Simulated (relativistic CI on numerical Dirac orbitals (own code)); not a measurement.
**Ce XXXV (Ce³⁴⁺): levels and lines**

What are the lowest levels and the strongest lines of Ce³⁴⁺? One CI run answers it; further runs change one setting each.

Method: Dirac-Coulomb-Breit CI, KLI orbitals optimised for each configuration, model QED (radiative potential, 1s self-energy scaled to tabulated hydrogen-like ionisation energies). Code: relativistic CI on numerical Dirac orbitals (own code) version 2.

### 1 Starting point

```
ion                       : Ce³⁴⁺ (Ce XXXV)
nuclear charge            : 58
electrons                 : 24
isotope                   : A = 140
first configuration typed : [Ar] 3d6
```

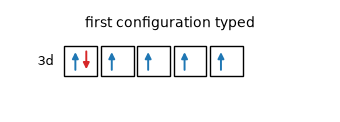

Occupation of the outer shells (arrows by Hund's rule).

### 2 Base run

Settings of the run:

```ini
atom Ce  Z=58  charge=34  electrons=24
nucleus A=140  rms_radius_fm=4.8771
hamiltonian dirac-coulomb  breit=on  qed=on  c_scale=1
orbitals kli  potential=per-configuration
slater_scale 1
correlation none
mixing on
configurations
  [Ar] 3d6
  [Ne] 3s2 3p5 3d7
  [Ne] 3s2 3p4 3d8
  [Ne] 3s 3p6 3d7
  [Ne] 3p6 3d8
  [Ne] 3s 3p5 3d8
  [Ar] 3d5 4s
  [Ar] 3d5 4p
  [Ar] 3d5 4d
  [Ne] 3s2 3p4 3d7 4s
  [Ne] 3s2 3p5 3d6 4s
  [Ar] 3d5 4f
  [Ar] 3d4 4s2
  [Ne] 3s 3p6 3d6 4s
  [Ne] 3p6 3d7 4s
  [Ar] 3d5 5s
end
```

The program writes no log. Results of the run, from its result record (rounded, main fields):

```text
status: converged
levels [i, E_cm, J2, conf, term, w_term, jj, w_jj, g, tau_s]:
  - [0, 0, 8, "3s2 3p6 3d6", "5D", 0.5149, "3d5/2^2", 0.8606, 1.334, "-"]
  - [1, 41559.605, 4, "3s2 3p6 3d6", "3P", 0.4424, "3d5/2^2", 0.8731, 1.354, 143.7]
  - [2, 110528.44, 0, "3s2 3p6 3d6", "3P", 0.3869, "3d5/2^2", 0.6586, "-", 3.955]
  - [3, 127601.88, 6, "3s2 3p6 3d6", "5D", 0.7808, "3d3/2^3 3d5/2^3", 0.8907, 1.413, 1.653e-05]
  - [4, 152408.02, 2, "3s2 3p6 3d6", "5D", 0.6254, "3d3/2^3 3d5/2^3", 0.8992, 1.394, 1.813e-05]
  - [5, 157789.84, 8, "3s2 3p6 3d6", "5D", 0.3295, "3d3/2^3 3d5/2^3", 0.8418, 1.131, 1.357e-05]
  - [6, 202493.05, 10, "3s2 3p6 3d6", "3G", 0.5709, "3d3/2^3 3d5/2^3", 0.9938, 1.123, 6.514e-05]
  - [7, 203573.15, 12, "3s2 3p6 3d6", "3H", 0.7415, "3d3/2^3 3d5/2^3", 0.9763, 1.118, 5.257]
  - [8, 233189.72, 4, "3s2 3p6 3d6", "3F", 0.5121, "3d3/2^3 3d5/2^3", 0.8455, 0.9214, 1.712e-05]
  - [9, 238743.48, 6, "3s2 3p6 3d6", "3F", 0.3384, "3d3/2^3 3d5/2^3", 0.9159, 1.037, 1.771e-05]
  - [10, 282712.67, 4, "3s2 3p6 3d6", "5D", 0.4876, "3d3/2^2 3d5/2^4", 0.6408, 1.286, 7.662e-06]
  - [11, 305254.13, 8, "3s2 3p6 3d6", "3G", 0.4378, "3d3/2^3 3d5/2^3", 0.7614, 1.02, 6.82e-05]
  - [12, 310110.81, 2, "3s2 3p6 3d6", "3D", 0.5501, "3d3/2^3 3d5/2^3", 0.8405, 0.9429, 1.81e-05]
  - [13, 313604.11, 0, "3s2 3p6 3d6", "3P", 0.7592, "3d3/2^3 3d5/2^3", 0.3763, "-", 1.093e-05]
  - [14, 318661.3, 4, "3s2 3p6 3d6", "3D", 0.3846, "3d3/2^2 3d5/2^4", 0.51, 1.266, 1.201e-05]
  - [15, 327382.67, 0, "3s2 3p6 3d6", "1S", 0.4916, "3d3/2^2 3d5/2^4", 0.6459, "-", 6.987e-06]
  - [16, 338805.23, 6, "3s2 3p6 3d6", "3F", 0.4812, "3d3/2^3 3d5/2^3", 0.9355, 1.09, 2.331e-05]
  - [17, 345486.37, 8, "3s2 3p6 3d6", "3F", 0.4192, "3d3/2^2 3d5/2^4", 0.9145, 1.088, 6.101e-06]
  - [18, 368317.77, 10, "3s2 3p6 3d6", "3H", 0.5713, "3d3/2^2 3d5/2^4", 0.994, 1.099, 1.21e-05]
  - [19, 373068.78, 6, "3s2 3p6 3d6", "3D", 0.3117, "3d3/2^2 3d5/2^4", 0.7548, 1.188, 7.045e-06]
  - [20, 394121.36, 12, "3s2 3p6 3d6", "1I", 0.7419, "3d3/2^2 3d5/2^4", 0.9765, 1.037, 1.702e-05]
  - [21, 400273.5, 6, "3s2 3p6 3d6", "3G", 0.5307, "3d3/2^2 3d5/2^4", 0.9306, 0.9245, 1.02e-05]
  - [22, 435759.57, 2, "3s2 3p6 3d6", "3P", 0.6486, "3d3/2^2 3d5/2^4", 0.8029, 1.147, 9.298e-06]
  - [23, 445100.05, 4, "3s2 3p6 3d6", "1D", 0.3829, "3d3/2^2 3d5/2^4", 0.8116, 1.054, 8.652e-06]
  - [24, 445902.34, 8, "3s2 3p6 3d6", "1G", 0.5968, "3d3/2^2 3d5/2^4", 0.7868, 1.055, 1.152e-05]
  - [25, 505758.8, 2, "3s2 3p6 3d6", "3P", 0.7072, "3d3/2 3d5/2^5", 0.9024, 1.495, 2.408e-06]
  - [26, 506367.58, 4, "3s2 3p6 3d6", "3F", 0.7827, "3d3/2^2 3d5/2^4", 0.9139, 0.7927, 6.013e-06]
  - [27, 520782.29, 8, "3s2 3p6 3d6", "3F", 0.6557, "3d3/2^2 3d5/2^4", 0.7856, 1.158, 6.976e-06]
  - [28, 599360.77, 8, "3s2 3p6 3d6", "1G", 0.5999, "3d3/2 3d5/2^5", 0.7104, 1.022, 3.798e-06]
  - [29, 623899.4, 4, "3s2 3p6 3d6", "3P", 0.5183, "3d3/2 3d5/2^5", 0.8531, 1.274, 3.954e-06]
  - [30, 633485.56, 6, "3s2 3p6 3d6", "3F", 0.4447, "3d3/2 3d5/2^5", 0.9038, 1.061, 4.299e-06]
  - [31, 649960.8, 4, "3s2 3p6 3d6", "1D", 0.9015, "3d3/2^2 3d5/2^4", 0.8835, 1.004, 7.136e-06]
  - [32, 671975.97, 0, "3s2 3p6 3d6", "3P", 0.4774, "3d5/2^6", 0.6215, "-", 3.137e-06]
  - [33, 812841.92, 0, "3s2 3p6 3d6", "1S", 0.7532, "3d3/2^2 3d5/2^4", 0.5986, "-", 2.094e-06]
  - [34, 1981365.8, 12, "3s2 3p5 3d7", "5G*", 0.8119, "3p3/2^3 3d5/2^3", 0.8588, 1.294, 1.279e-10]
  - "... 165 more rows left out ..."
lines, the strongest and those to the lowest levels [upper, lower, type, S_au, A_per_s, branching]:
  - [3, 0, "M1", 6.456, 5.169e+04, 0.8544]
  - [3, 1, "M1", 3.589, 8810, 0.1456]
  - [4, 1, "M1", 4.369, 5.351e+04, 0.9703]
  - [5, 0, "M1", 6.251, 7.36e+04, 0.9984]
  - [6, 0, "M1", 0.7122, 1.45e+04, 0.9445]
  - [8, 1, "M1", 1.441, 5.472e+04, 0.9366]
  - [9, 0, "M1", 0.7502, 3.934e+04, 0.6966]
  - [9, 1, "M1", 0.2617, 7731, 0.1369]
  - [12, 1, "M1", 0.05706, 9937, 0.1798]
  - [12, 2, "M1", 0.4559, 3.259e+04, 0.5898]
  - [14, 1, "M1", 0.1402, 1.609e+04, 0.1932]
  - [16, 0, "M1", 0.128, 1.919e+04, 0.4473]
  - [16, 1, "M1", 0.1609, 1.629e+04, 0.3797]
  - [17, 0, "M1", 0.083, 1.026e+04, 0.06259]
  - [63, 7, "E1", 0.3238, 5.367e+11, 0.957]
  - [106, 6, "E1", 0.1676, 8.373e+11, 0.4425]
  - [108, 7, "E1", 0.2546, 1.126e+12, 0.6175]
  - [113, 7, "E1", 0.1777, 8.355e+11, 0.4929]
  - [118, 20, "E1", 0.1973, 6.562e+11, 0.8491]
  - [129, 18, "E1", 0.1702, 9.905e+11, 0.5333]
  - [130, 24, "E1", 0.149, 1.049e+12, 0.4879]
  - [132, 20, "E1", 0.4417, 2.09e+12, 0.7971]
  - [134, 27, "E1", 0.1351, 9.342e+11, 0.4006]
  - [137, 28, "E1", 0.1935, 1.014e+12, 0.6967]
  - [139, 28, "E1", 0.221, 1.54e+12, 0.7723]
  - [141, 30, "E1", 0.1509, 1.471e+12, 0.8781]
  - [176, 43, "E1", 0.3054, 6.656e+11, 0.5922]
  - [188, 63, "E1", 0.3398, 5.331e+11, 0.5988]
n_levels_all: 2582
total_energy [Ha]: -8074.9884553
configurations [conf, odd, states, E_av_cm, breit_Ha, qed_Ha, corr_Ha]:
  - ["3s2 3p6 3d6", 0, 210, 355446, 6.977, 4.911, "-"]
  - ["3s2 3p5 3d7", 1, 720, 2.70613e+06, 6.921, 4.906, "-"]
  - ["3s2 3p4 3d8", 0, 675, 5.10486e+06, 6.868, 4.901, "-"]
  - ["3s 3p6 3d7", 0, 240, 4.50631e+06, 6.942, 4.848, "-"]
  - ["3p6 3d8", 0, 45, 8.72212e+06, 6.91, 4.786, "-"]
  - ["3s 3p5 3d8", 1, 540, 6.84696e+06, 6.887, 4.843, "-"]
  - ["3s2 3p6 3d5 4s", 0, 504, 7.74083e+06, 6.963, 4.935, "-"]
  - ["3s2 3p6 3d5 4p", 1, 1512, 8.40444e+06, 6.969, 4.916, "-"]
  - ["3s2 3p6 3d5 4d", 0, 2520, 9.27891e+06, 6.949, 4.914, "-"]
  - ["3s2 3p4 3d7 4s", 0, 3600, 1.23775e+07, 6.849, 4.924, "-"]
  - ["3s2 3p5 3d6 4s", 1, 2520, 1.00348e+07, 6.905, 4.93, "-"]
  - ["3s2 3p6 3d5 4f", 1, 3528, 1.00655e+07, 6.937, 4.914, "-"]
  - ["3s2 3p6 3d4 4s2", 0, 210, 1.5368e+07, 6.95, 4.96, "-"]
  - ["3s 3p6 3d6 4s", 0, 840, 1.18478e+07, 6.925, 4.871, "-"]
  - "... 2 more rows left out ..."
radial 3s2 3p6 3d6 [Ha, bohr]: {"<r^-3>(3d)": 258.68, "<r^1>(3d)": 0.23489, "<r^2>(3d)": 0.064187, "<r^4>(3d)": 0.0070266, "F2(3d,3d)": 1.9724, "F4(3d,3d)": 1.2713, "zeta(3d)": 0.31096}
radial 3s2 3p5 3d7 [Ha, bohr]: {"<r^-3>(3p)": 1616.0, "<r^1>(3p)": 0.26157, "<r^2>(3p)": 0.079097, "<r^4>(3p)": 0.0096343, "zeta(3p)": 2.3881, "<r^-3>(3d)": 257.66, "<r^1>(3d)": 0.2353, "<r^2>(3d)": 0.064422, "<r^4>(3d)": 0.0070806, "F2(3d,3d)": 1.9684, "F4(3d,3d)": 1.2686, "F2(3p,3d)": 1.7283, "G1(3p,3d)": 1.8744, "G3(3p,3d)": 1.2414, "zeta(3d)": 0.30753}
ionisation_energy [eV]: 2279.94
```

It took 1.1 s on 1 thread, shared host.

The lowest levels, by name:

```
                         level  energy (cm⁻¹)  LS purity (%)  jj purity (%)  radiative lifetime (s)
             3d6 [3d5/2^2] J=4            0.0             51             86                       -
             3d6 [3d5/2^2] J=2          41560             44             87                 1.4e+02
             3d6 [3d5/2^2] J=0         110528             39             66                       4
                       3d6 5D3         127602             78             89                 1.7e-05
     3d6 [3d3/2^3 3d5/2^3] J=1         152408             63             90                 1.8e-05
     3d6 [3d3/2^3 3d5/2^3] J=4         157790             33             84                 1.4e-05
     3d6 [3d3/2^3 3d5/2^3] J=5         202493             57             99                 6.5e-05
     3d6 [3d3/2^3 3d5/2^3] J=6         203573             74             98                     5.3
     3d6 [3d3/2^3 3d5/2^3] J=2         233190             51             85                 1.7e-05
3d6 [3d3/2^3 3d5/2^3] J=3 (ii)         238743             34             92                 1.8e-05
                  3d6 5D2 + 3F         282713             49             64                 7.7e-06
3d6 [3d3/2^3 3d5/2^3] J=4 (ii)         305254             44             76                 6.8e-05
3d6 [3d3/2^3 3d5/2^3] J=1 (ii)         310111             55             84                 1.8e-05
                  3d6 3P0 (ii)         313604             76             38                 1.1e-05
```

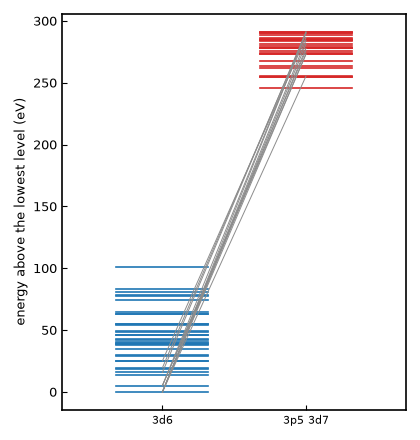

Levels by configuration, even parity blue and odd red; grey lines, where drawn, are strong E1 transitions.

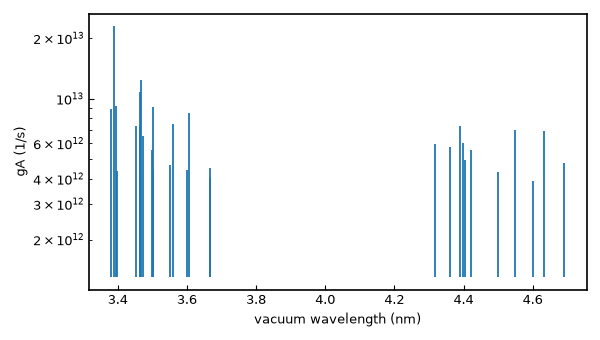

The strongest E1 lines among the lowest 200 of 2582 levels, at the computed wavelengths.

The strongest allowed lines among the lowest 200 of 2582 levels, ranked by gA:

```
                                             upper                      lower  wavelength (nm)   A (1/s)
 3p5 3d7 [3p1/2 3p3/2^4 3d3/2^3 3d5/2^4] J=5° (ii)  3d6 [3d3/2^2 3d5/2^4] J=6            3.389  2.09e+12
                                 3p5 3d7 3G°5 (iv)  3d6 [3d3/2^3 3d5/2^3] J=6            3.466  1.13e+12
 3p5 3d7 [3p1/2 3p3/2^4 3d3/2^2 3d5/2^5] J=3° (ii)               3d6 1G4 (ii)            3.463  1.54e+12
                           3p5 3d7 3H°5 + 3G° (ii)  3d6 [3d3/2^3 3d5/2^3] J=6            3.396  8.35e+11
 3p5 3d7 [3p1/2 3p3/2^4 3d3/2^2 3d5/2^5] J=4° (ii)               3d6 1G4 (ii)            3.503  1.01e+12
3p5 3d7 [3p1/2 3p3/2^4 3d3/2^3 3d5/2^4] J=4° (iii)  3d6 [3d3/2^2 3d5/2^4] J=5            3.382  9.91e+11
      3p5 3d7 [3p1/2 3p3/2^4 3d3/2^3 3d5/2^4] J=6°  3d6 [3d3/2^2 3d5/2^4] J=6            3.605  6.56e+11
              3p5 3d7 [3p1/2 3p3/2^4 3d5/2^3] J=4°  3d6 [3d3/2^3 3d5/2^3] J=5            3.558  8.37e+11
3p5 3d7 [3p1/2 3p3/2^4 3d3/2^2 3d5/2^5] J=2° (iii)    3d6 [3d3/2 3d5/2^5] J=3            3.464  1.47e+12
3p5 3d7 [3p1/2 3p3/2^4 3d3/2^3 3d5/2^4] J=3° (iii)                    3d6 1G4            3.451  1.05e+12
```

[end of part 1 of 2]
